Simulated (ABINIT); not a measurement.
# SnS2 (P6_3mc): G0W0 with ABINIT, start to end, part 3 of 3

Wanted: ground state, empty states, screening and self-energy for SnS2 (P6_3mc).

ABINIT 10.8.3; LDA and many-body steps on it, plane waves. Known limits of the many-body steps: not at the basis limit; no spin-orbit coupling; coarse k mesh.

So far. Step 4 (Empty states on the mesh, 3×3×1 mesh, 254 bands): On this mesh the gap is 1.805 eV. The earlier step found 1.226 eV, so this mesh misses an edge. Step 5 (Screening, 3×3×1 mesh, 232 bands, screening to 106.1 eV): Local fields lower ε∞ by 11 %. On a Γ-centred mesh this coarse the value itself is usually too large, while a short band sum pulls it down.

## 6. Self-energy, 3×3×1 mesh, 232 bands, screening to 106.1 eV

The self-energy is evaluated for the states that the input lists, and the levels follow from it, in one-shot runs by the linearised quasiparticle equation.

This step: G0W0 on LDA, plane waves, norm-conserving pseudopotentials.

run.abi reads:

```
acell 3*1.0 Angstrom
rprim 
  3.675846880480 -0.000000000020 0.000000000000
  -1.837923440222 3.183376778928 0.000000000000
  0.000000000000 0.000000000000 12.338948620000
ntypat 2
znucl 50 16
natom 6
typat 1 1 2 2 2 2
xred 
  0.333333333333 0.666666666667 0.625000000000
  0.666666666667 0.333333333333 0.125000000000
  0.666666666667 0.333333333333 0.743404120000
  0.333333333333 0.666666666667 0.243404120000
  0.000000000000 0.000000000000 0.006587810000
  0.000000000000 0.000000000000 0.506587810000
pp_dirpath "pseudos"
pseudos "Sn.upf, S.upf"
ecut 38
ngkpt 3 3 1
nshiftk 1
shiftk 0 0 0
kptopt 1
chksymbreak 0
istwfk *1
occopt 1
irdwfk 1
optdriver 4
nband 232
gwcalctyp 0
ecutsigx 38
symsigma 1
nkptgw 2
kptgw 
  0.0000000000 0.0000000000 0.0000000000
  0.3333333333 0.0000000000 0.0000000000
bdgw 
  32 36
  33 36
ecuteps 3.9
irdscr 1
ppmodel 1
indata_prefix "in"
outdata_prefix "out"
tmpdata_prefix "tmp"
```

Command:

```sh
$ OMP_NUM_THREADS=1 mpirun -n 4 abinit run.abi > log
```

Numbers of over 12 decimals in the logs are rounded to 6 here.

What it wrote:

```text
.Version 10.8.3 of ABINIT. v10.8.2 released Aug 2026.

 Symmetries : space group P6_3 m c (#186); Bravais hP (primitive hexag.)
[... echo of the input left out ...]
== DATASET  1 ==================================================================
-   mpi_nproc: 4, omp_nthreads: 1 (-1 if OMP is not activated)

--- !DatasetInfo
iteration_state: {dtset: 1, }
dimensions: {natom: 6, nkpt: 3, mband: 232, nsppol: 1, nspinor: 1, nspden: 1, mpw: 11033, }
cutoff_energies: {ecut:  38.0, pawecutdg:  -1.0, }
electrons: {nelect:   6.80000000E+01, charge:   0.00000000E+00, occopt:   1.00000000E+00, tsmear:   1.00000000E-02, }

 SIGMA: Calculation of the GW corrections

 Based on a program developped by R.W. Godby, V. Olevano, G. Onida, and L. Reining.
 Incorporated in ABINIT by V. Olevano, G.-M. Rignanese, and M. Torrent.
.Using double precision arithmetic ; gwpc =  8

[... cell and pseudopotentials left out ...]
--------------------------------------------------------------------------------

 ==== K-mesh for the wavefunctions ====
 Number of points in the irreducible wedge :     3
[... list of points left out ...]
 Together with 12 symmetry operations and time-reversal symmetry
 yields     9 points in the full Brillouin Zone.

 ==== Q-mesh for screening function ====
 Number of points in the irreducible wedge :     3
[... list of points left out ...]
 Together with 12 symmetry operations and time-reversal symmetry
 yields     9 points in the full Brillouin Zone.

 vcoul_init : cutoff-mode = AUXILIARY_FUNCTION
 q-points for optical limit:   1
     1)      0.000010    0.000020    0.000030
 setmesh: FFT mesh size selected  =    45x   45x  144
          total number of points  =       291600

 Number of electrons calculated from density =   68.0000; Expected =   68.0000
 average of density, n =  0.069789
 r_s =    1.5067
 omega_plasma =   25.4830 [eV]

 === KS Band Gaps ===
  >>>> For spin  1
   Minimum direct gap =   1.8102 [eV], located at k-point      :   0.0000  0.0000  0.0000
   Fundamental gap    =   1.8049 [eV], Top of valence bands at :   0.0000  0.0000  0.0000
                                       Bottom of conduction at :   0.3333  0.0000  0.0000
 SIGMA fundamental parameters:
 PLASMON POLE MODEL  1
 number of plane-waves for SigmaX                11033
 number of plane-waves for SigmaC and W            339
 number of plane-waves for wavefunctions         11033
 number of bands                                   232
 number of independent spin polarizations            1
 number of spinorial components                      1
 number of k-points in IBZ                           3
 number of q-points in IBZ                           3
 number of symmetry operations                      12
 number of k-points in BZ                            9
 number of q-points in BZ                            9
 number of frequencies for dSigma/dE                 9
 frequency step for dSigma/dE [eV]                0.25
 number of omega for Sigma on real axis              0
 max omega for Sigma on real axis  [eV]           0.00
 zcut for avoiding poles [eV]                     0.10

 EPSILON^-1 parameters (SCR file):
 dimension of the eps^-1 matrix on file            339
 dimension of the eps^-1 matrix used               339
 number of plane-waves for wavefunctions         11033
 number of bands                                   232
 number of q-points in IBZ                           3
 number of frequencies                               2
 number of real frequencies                          1
 number of imag frequencies                          1

 matrix elements of self-energy operator (all in [eV])

 Perturbative Calculation

--- !SelfEnergy_ee
iteration_state: {dtset: 1, }
kpoint     : [   0.000,    0.000,    0.000, ]
spin       : 1
KS_gap     :    1.810
QP_gap     :    2.987
Delta_QP_KS:    1.177
data: !SigmaeeData |
     Band     E0 <VxcDFT>   SigX SigC(E0)      Z dSigC/dE  Sig(E)    E-E0       E
       32   3.595 -13.600 -16.549   2.312   0.765  -0.308 -14.087  -0.487   3.108
       33   3.595 -13.600 -16.549   2.312   0.765  -0.308 -14.087  -0.487   3.108
       34   3.685 -13.199 -16.308   2.415   0.763  -0.311 -13.728  -0.529   3.156
       35   5.495 -13.035  -8.767  -3.450   0.792  -0.262 -12.387   0.648   6.143
       36   6.514 -13.904  -9.458  -3.563   0.785  -0.273 -13.211   0.693   7.207

--- !SelfEnergy_ee
iteration_state: {dtset: 1, }
kpoint     : [   0.333,    0.000,    0.000, ]
spin       : 1
KS_gap     :    1.881
QP_gap     :    2.987
Delta_QP_KS:    1.107
data: !SigmaeeData |
     Band     E0 <VxcDFT>   SigX SigC(E0)      Z dSigC/dE  Sig(E)    E-E0       E
       33   3.561 -13.125 -16.203   2.381   0.765  -0.308 -13.658  -0.533   3.028
       34   3.609 -13.476 -16.410   2.283   0.764  -0.308 -13.973  -0.497   3.112
       35   5.490 -12.803  -8.747  -3.283   0.790  -0.266 -12.193   0.610   6.099
       36   5.762 -12.931  -8.756  -3.385   0.789  -0.268 -12.308   0.623   6.385

== END DATASET(S) ==============================================================
================================================================================

 -outvars: echo values of variables after computation  --------
           etotal      0.0000000000E+00
            nband         232
             nkpt           3
          spgroup         186
 [... the other variables as echoed above ...]

 Calculation completed.
```

Elapsed: 20 s, on 4 MPI ranks of Arm Neoverse V1, shared host; peak memory 1.4 GiB.

Numbers from this step:

| Quantity | Value |
| --- | --- |
| G0W0 gap on the points computed | 2.943 eV |
| starting gap on the mesh | 1.805 eV |
| k of the valence top | 0, 0, 0 |
| k of the conduction bottom | 0.3333, 0, 0 |
| Z at the valence top | 0.763 |
| Z at the conduction bottom | 0.79 |
| least direct G0W0 gap on the computed points | 2.987 eV |

The gap on the mesh goes from 1.80 eV to 2.94 eV, a correction of +1.14 eV. The start differs from the 1.23 eV found before because the two sample other k points.

Limits: finite bands, cutoff and mesh; no spin-orbit coupling; coarse k mesh. v1 is the top filled band, c1 the lowest empty one. Levels before and after the correction, in eV, zero at the valence-band top of each column:

|  | conduction bottom | valence top |
| --- | --- | --- |
| Kohn-Sham | 1.80 | 0.00 |
| G0W0 | 2.94 | 0.00 |

|  | level | energy (eV) |
| --- | --- | --- |
| Kohn-Sham | Γ v3-v2 | -0.090 |
| Kohn-Sham | Γ v1 | 0.000 |
| Kohn-Sham | Γ c1 | 1.810 |
| Kohn-Sham | Γ c2 | 2.830 |
| Kohn-Sham | (0.333 0 0) v2 | -0.124 |
| Kohn-Sham | (0.333 0 0) v1 | -0.076 |
| Kohn-Sham | (0.333 0 0) c1 | 1.805 |
| Kohn-Sham | (0.333 0 0) c2 | 2.077 |
| G0W0 | Γ v3-v2 | -0.048 |
| G0W0 | Γ v1 | 0.000 |
| G0W0 | Γ c1 | 2.987 |
| G0W0 | Γ c2 | 4.051 |
| G0W0 | (0.333 0 0) v2 | -0.128 |
| G0W0 | (0.333 0 0) v1 | -0.044 |
| G0W0 | (0.333 0 0) c1 | 2.943 |
| G0W0 | (0.333 0 0) c2 | 3.229 |

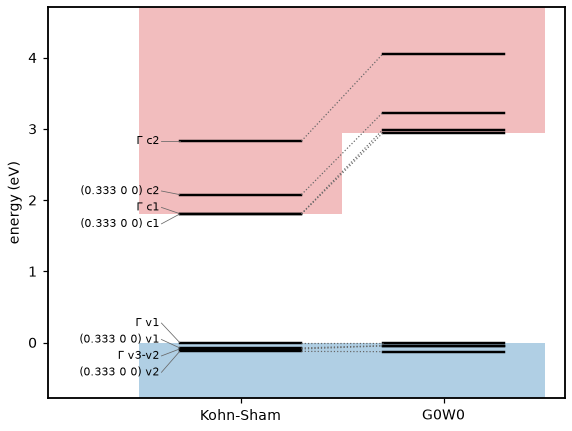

Levels before and after the correction. Shaded: valence and conduction bands.

## 7. Where the time went

Times are wall times on the hardware named with each run, good to a factor of about two.

| step | time | share | memory (GiB) |
| --- | --- | --- | --- |
| ground state | 79 s | 19 % | 0.53 |
| bands along the symmetry lines | 91 s | 22 % | 0.64 |
| empty states on the mesh | 2.5 min | 36 % | 0.42 |
| screening | 78 s | 19 % | 1.5 |
| self-energy | 20 s | 5 % | 1.4 |

## 8. What came out

```json
{
 "LDA gap": "1.23 eV, indirect",
 "G0W0 gap on the mesh": "2.94 eV",
 "G0W0 gap over the zone (rigid shift)": "2.36 eV",
 "GW settings": "3×3×1 mesh, 232 bands, screening to 106.1 eV, Godby-Needs plasmon pole",
 "known limits": "not at the basis limit; no spin-orbit coupling; coarse k mesh"
}
```

In words: G0W0 moves the gap on the mesh from 1.80 eV to 2.94 eV (+1.14 eV), with Z of 0.76 and 0.79 at the edges. The mesh misses the band edges by 0.58 eV in all; a rigid shift gives 2.36 eV for the zone. Local fields lower the RPA ε∞ on this mesh from 14.93 to 13.28; a Γ-centred mesh this coarse tends to raise both, most where the direct gap is narrow, while a short band sum lowers them. Only 2 of the mesh's irreducible points were corrected, so a valley elsewhere could overtake. The dearest step here is «empty states on the mesh». Bands and cutoff are finite, so the gap is not at the basis limit. The miss can reach some tenths of an eV and take either sign; the mesh is an error of its own. In the G0W0 run levels were corrected at 2 k points alone, so a gap called «on the mesh» is the least over those, and an edge elsewhere would be missed. A denser mesh or path gives a starting gap of 1.23 eV: the GW mesh misses a band edge, so its gaps are not the fundamental one. The 3×3×1 mesh is coarse for this cell, which bears on the long-range parts of exchange and screening. The many-body steps are scalar-relativistic: spin-orbit coupling is not in them.

[Paths, hosts, dates, memory and timing lines, banners, echoed tables and standing remarks are left out of the program output.]

[Logs are printed without paths, hosts, clocks, repeated set-up lines and the standing remarks that a program may print on its own settings, such as how far it seeks lower states.]

[Runs of the session that timed out or met a known fault of the program may be left out.]

[Hosts, paths, dates, database ids (printed as entryN), source tags and the programs' standing remarks are cut or masked in the printed files.]

[G0W0 gaps are taken among the corrected bands and points alone; a level outside them can change the order at an edge.]

[Where the unnamed code stands beside ABINIT at settings called matched, ABINIT's density can come from a denser mesh and the files from another edition; pairs whose starting gaps differed by over 0.03 eV were left out, so agreement reads better than it is.]
